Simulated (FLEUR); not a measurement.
# Magnetic state of NaFeO2 from several starts, part 3 of 3

Does NaFeO2 prefer parallel or opposed moments?

FLEUR MaX-R8.1; PBEsol with U = 5.4 eV, J = 0.9 eV on Fe d; all-electron FLAPW, Dirac cores, scalar-relativistic bands.

So far, largest spin moment in the muffin-tin sphere (μB): step 2 (order 1, typed as ferro +) 4.26; step 3 (run 2 (antiferro q=(1/2,1/2,1/2) +-)) 4.26.

## (4) Start 3: antiferro q=(0,1/2,1/2) +-

Another pattern of signs weighs the neighbour shells otherwise.

The cell is doubled to 8 atoms to hold this order. The mesh is halved along the doubled vector, so that both cells sample the same points. The k list default-1 (kpts.xml, not shown) is a Γ-centred 8×4×8 mesh.

The input, inp.xml:

```
<?xml version="1.0" encoding="UTF-8" standalone="no"?>
<fleurInput fleurInputVersion="0.39">
   <comment>
      NaFeO2
   </comment>
   <calculationSetup>
      <cutoffs Kmax="4.38" Gmax="13.1" GmaxXC="13.1" numbands="0"/>
      <scfLoop itmax="130" minDistance="0.0001" maxIterBroyd="15" imix="Anderson" alpha="0.05" precondParam="0.0" spinf="2.0" sdNocoIR="T"/>
      <coreElectrons ctail="T" frcor="F" kcrel="0" coretail_lmax="0"/>
      <xcFunctional name="PBEs" relativisticCorrections="F"/>
      <magnetism jspins="2"/>
      <soc l_soc="F" theta="0.0" phi="0.0" spav="F"/>
      <expertModes spex="0" secvar="F"/>
      <geometryOptimization l_f="F" forcealpha="1.0" forcemix="BFGS" epsdisp="0.00001" epsforce="0.00001"/>
      <ldaU l_linMix="F" mixParam="0.05" spinf="1.0"/>
   </calculationSetup>
   <cell>
      <bzIntegration valenceElectrons="74.0" mode="hist" fermiSmearingEnergy="0.00183747">
         <kPointListSelection listName="default-1"/>
         <xi:include xmlns:xi="http://www.w3.org/2001/XInclude" href="kpts.xml"> </xi:include>
      </bzIntegration>
      <xi:include xmlns:xi="http://www.w3.org/2001/XInclude" href="sym.xml"> </xi:include>
      <bulkLattice scale="1.0">
         <bravaisMatrix>
            <row-1>    2.8516023809385609     1.6463734022699956    10.0855717271345586</row-1>
            <row-2>   -5.7032047618960195     3.2927468044455050    20.1711434542502204</row-2>
            <row-3>   -2.8516023810141502    -1.6463734022699956    20.1711434542691173</row-3>
         </bravaisMatrix>
      </bulkLattice>
   </cell>
   <atomSpecies>
      <species name="Sodium (Na)" element="Na" atomicNumber="11">
         <mtSphere radius="2.8" gridPoints="925" logIncrement="0.012"/>
         <atomicCutoffs lmax="10" lnonsphr="8"/>
         <electronConfig flipSpins="F">
            <coreConfig>(1s1/2)</coreConfig>
            <valenceConfig>(2s1/2) (2p1/2) (2p3/2) (3s1/2)</valenceConfig>
            <stateOccupation state="(3s1/2)" spinUp="0.500000" spinDown="0.500000"/>
         </electronConfig>
         <energyParameters s="3" p="3" d="3" f="4"/>
         <lo type="SCLO" l="0" n="2" eDeriv="0"/>
         <lo type="SCLO" l="1" n="2" eDeriv="0"/>
      </species>
      <species name="Iron (Fe) 4.000" element="Fe" atomicNumber="26">
         <mtSphere radius="2.42" gridPoints="801" logIncrement="0.015"/>
         <atomicCutoffs lmax="10" lnonsphr="8"/>
         <electronConfig flipSpins="F">
            <coreConfig>(1s1/2) (2s1/2) (2p1/2) (2p3/2)</coreConfig>
            <valenceConfig>(3s1/2) (3p1/2) (3p3/2) (4s1/2) (3d3/2) (3d5/2)</valenceConfig>
            <stateOccupation state="(3d3/2)" spinUp="2.0" spinDown="0.4"/>
            <stateOccupation state="(3d5/2)" spinUp="3.0" spinDown="0.6"/>
         </electronConfig>
         <energyParameters s="4" p="4" d="3" f="4"/>
         <ldaU l="2" U="5.4" J="0.9" l_amf="F"/>
         <lo type="SCLO" l="0" n="3" eDeriv="0"/>
         <lo type="SCLO" l="1" n="3" eDeriv="0"/>
      </species>
      <species name="Iron (Fe) -4.000" element="Fe" atomicNumber="26">
         <mtSphere radius="2.42" gridPoints="801" logIncrement="0.015"/>
         <atomicCutoffs lmax="10" lnonsphr="8"/>
         <electronConfig flipSpins="F">
            <coreConfig>(1s1/2) (2s1/2) (2p1/2) (2p3/2)</coreConfig>
            <valenceConfig>(3s1/2) (3p1/2) (3p3/2) (4s1/2) (3d3/2) (3d5/2)</valenceConfig>
            <stateOccupation state="(3d3/2)" spinUp="0.4" spinDown="2.0"/>
            <stateOccupation state="(3d5/2)" spinUp="0.6" spinDown="3.0"/>
         </electronConfig>
         <energyParameters s="4" p="4" d="3" f="4"/>
         <ldaU l="2" U="5.4" J="0.9" l_amf="F"/>
         <lo type="SCLO" l="0" n="3" eDeriv="0"/>
         <lo type="SCLO" l="1" n="3" eDeriv="0"/>
      </species>
      <species name="Oxygen (O)" element="O" atomicNumber="8">
         <mtSphere radius="1.37" gridPoints="453" logIncrement="0.023"/>
         <atomicCutoffs lmax="6" lnonsphr="4"/>
         <electronConfig flipSpins="F">
            <coreConfig>(1s1/2)</coreConfig>
            <valenceConfig>(2s1/2) (2p1/2) (2p3/2)</valenceConfig>
            <stateOccupation state="(2p1/2)" spinUp="0.666667" spinDown="0.666667"/>
            <stateOccupation state="(2p3/2)" spinUp="1.333333" spinDown="1.333333"/>
         </electronConfig>
         <energyParameters s="2" p="2" d="3" f="4"/>
      </species>
   </atomSpecies>
   <atomGroups>
      <atomGroup species="Sodium (Na)">
         <relPos label="                   1">.0000000000 .0000000000 .0000000000</relPos>
         <force calculate="T" relaxXYZ="TTT"/>
      </atomGroup>
      <atomGroup species="Sodium (Na)">
         <relPos label="                   2">.0000000000 1.000/2.000 .0000000000</relPos>
         <force calculate="T" relaxXYZ="TTT"/>
      </atomGroup>
      <atomGroup species="Iron (Fe) 4.000">
         <relPos label="                   3">1.000/2.000 .0000000000 1.000/2.000</relPos>
         <force calculate="T" relaxXYZ="TTT"/>
      </atomGroup>
      <atomGroup species="Iron (Fe) -4.000">
         <relPos label="                   4">1.000/2.000 1.000/2.000 1.000/2.000</relPos>
         <force calculate="T" relaxXYZ="TTT"/>
      </atomGroup>
      <atomGroup species="Oxygen (O)">
         <relPos label="                   5">-.2348611600 .0000000000 -.2348611600</relPos>
         <relPos label="                   7">.2348611600 .0000000000 .2348611600</relPos>
         <force calculate="T" relaxXYZ="TTT"/>
      </atomGroup>
      <atomGroup species="Oxygen (O)">
         <relPos label="                   6">-.2348611600 1.000/2.000 -.2348611600</relPos>
         <relPos label="                   8">.2348611600 1.000/2.000 .2348611600</relPos>
         <force calculate="T" relaxXYZ="TTT"/>
      </atomGroup>
   </atomGroups>
   <output dos="F" band="F" slice="F">
      <bandDOS minEnergy="-.5*Htr" maxEnergy="0.5*Htr" sigma="0.015" storeEVData="T"/>
      <plotting iplot="0" polar="F">
         <plot TwoD="T" vec1="  1.0  0.0  0.0" vec2="  0.0  1.0  0.0" vec3="  0.0  0.0  1.0" zero="  0.0  0.0  0.0" file="plot"/>
      </plotting>
      <moessbauerParams electricFieldGradient="F" isomerShift="F" coreHyperfine="F" valenceHyperfine="F"/>
   </output>
</fleurInput>
```

The input, crystal.txt:

```
NaFeO2
&input film=F cartesian=F /
1.50900299457  0.87122328513  5.33705471700
-3.01800598915  1.74244657021  10.67410943399
-1.50900299461  -0.87122328513  10.67410943400
1.8897261246
1.0 1.0 1.0

8
11 0.00000000000  0.00000000000  0.00000000000
11 0.00000000000  0.50000000000  0.00000000000
26 0.50000000000  0.00000000000  0.50000000000 : 4.000
26 0.50000000000  0.50000000000  0.50000000000 : -4.000
8 0.76513884000  0.00000000000  0.76513884000
8 0.76513884000  0.50000000000  0.76513884000
8 0.23486116000  0.00000000000  0.23486116000
8 0.23486116000  0.50000000000  0.23486116000

&kpt div1=8 div2=4 div3=8 gamma=T /
```

Run with:

```console
> OMP_NUM_THREADS=1 inpgen -f crystal.txt > inpgen.log  # inp.xml is then edited as shown
> OMP_NUM_THREADS=1 mpirun -n 4 fleur_MPI > fleur.log
```

Log:

```text
[banner, memory and clock lines left out]
Welcome to FLEUR        (www.flapw.de)
      MaX-Release 8.1          (www.max-centre.eu)

 ========== k-point set info ==========
 Selected k-point list: default-1
 k-point list type: mesh
 8 x 4 x 8
 Number of k points: 132

 [... set-up left out ...]
 no density matrix found ... skipping LDA+U
 Reset of history
 Iteration:     1   Distance:      28.78011542 me/bohr^3
 Iteration:     2   Distance:      24.93338671 me/bohr^3
 Iteration:     3   Distance:      20.80200031 me/bohr^3
[...]
[... left out ...]
            <freeEnergy value="-3167.3886177542"/>
            <extrapolationTo0K value="-3167.3886177542"/>
         </totalEnergy>
         [... left out ...]
         <ldaUDensityMatrixConvergence>
            <distance spin="1" distance="0.000006"/>
            <distance spin="2" distance="0.000006"/>
         </ldaUDensityMatrixConvergence>
         <densityConvergence units="me/bohr^3">
            <chargeDensity spin="1" distance="0.0000594596"/>
            <chargeDensity spin="2" distance="0.0000594597"/>
            <overallChargeDensity distance="0.0000965001"/>
            <spinDensity distance="0.0000694946"/>
         </densityConvergence>
      </iteration>
```

The job ended after 6.6 min (4 MPI ranks of AMD EPYC 9R45, shared host; peak memory 1 GiB).

Spin moment in the muffin-tin sphere by atom:

```
atom  spin moment in the muffin-tin sphere (μB)
 Na1                                       0.03
 Na2                                      -0.03
 Fe3                                       4.23
 Fe4                                      -4.23
  O5                                      -0.09
  O6                                       0.09
  O7                                      -0.09
  O8                                       0.09
```

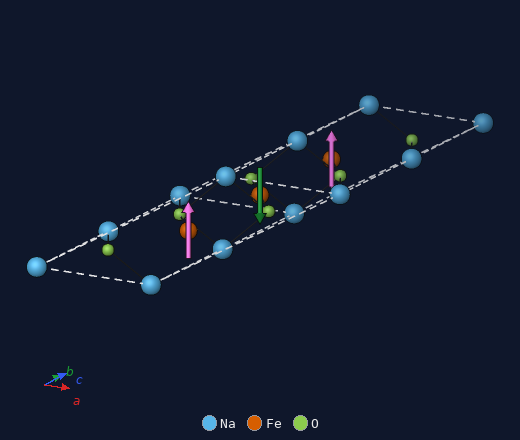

Spin moment in the muffin-tin sphere as arrows, the longest 4.23 μB. Up and down stand for the sign. Arrows give size and sign along the axis of quantisation, drawn up and down the page. The two directions have two colours. Bonds to atoms that aren't drawn are left out. Some periodic images of atoms are drawn too.

This step gave:

| Item | Value |
| --- | --- |
| free energy | -86189.0351 eV |
| program's band gap on this mesh (in a metal only a level spacing) | 1.949 eV |
| magnetization | 0 μB |
| final state | antiferromagnetic |

It lies 4.45 meV a seeded atom under the first start, and its largest moment is 4.23 μB against 4.26 μB.

## (5) Ranking

Free energies are divided by the number of seeded atoms, so that cells of unlike size compare. Wavevectors q in the names are fractions of the primitive cell's reciprocal vectors.

Orders:

```
                       start        final state  typed order kept  energy over the lowest (meV a seeded atom)  largest sphere moment (μB)  net moment (μB a primitive cell)  mesh matched  CPU time (s)
                     ferro +      ferromagnetic               yes                                       4.453                       4.257                                 5           yes         159.7
antiferro q=(1/2,1/2,1/2) +-  antiferromagnetic               yes                                       2.605                       4.256                                 0           yes          1374
  antiferro q=(0,1/2,1/2) +-  antiferromagnetic               yes                                           0                       4.226                                 0           yes          1595
```

## (6) Summary of results

```yaml
lowest_state_found: antiferromagnetic (typed antiferro q=(0,1/2,1/2) +-)
largest_site_spin_moment: 4.23 μB
next_finished_state: antiferromagnetic, 2.60 meV a seeded atom higher
```

What this shows: The lowest state found is antiferromagnetic, reached from the start antiferro q=(0,1/2,1/2) +-, with moments up to 4.23 μB. The two lowest states lie so close that the mesh, the functional or spin–orbit coupling could swap them. Only 3 starts were tried; other patterns of signs, canted and longer-period orders were not.

[Logs and program files are shortened in this print: banners, set-up blocks, solver, clock and traceback lines can be left out without a mark of their own.]

[Logs are printed without paths, hosts, clocks, repeated set-up lines and the standing remarks that a program may print on its own settings, such as how far it seeks lower states.]

[Hosts, paths, dates, database ids (printed as entryN), source tags and the programs' standing remarks are cut or masked in the printed files.]

[Where a cell is said to come from a database of computed structures, the database is the Materials Project.]
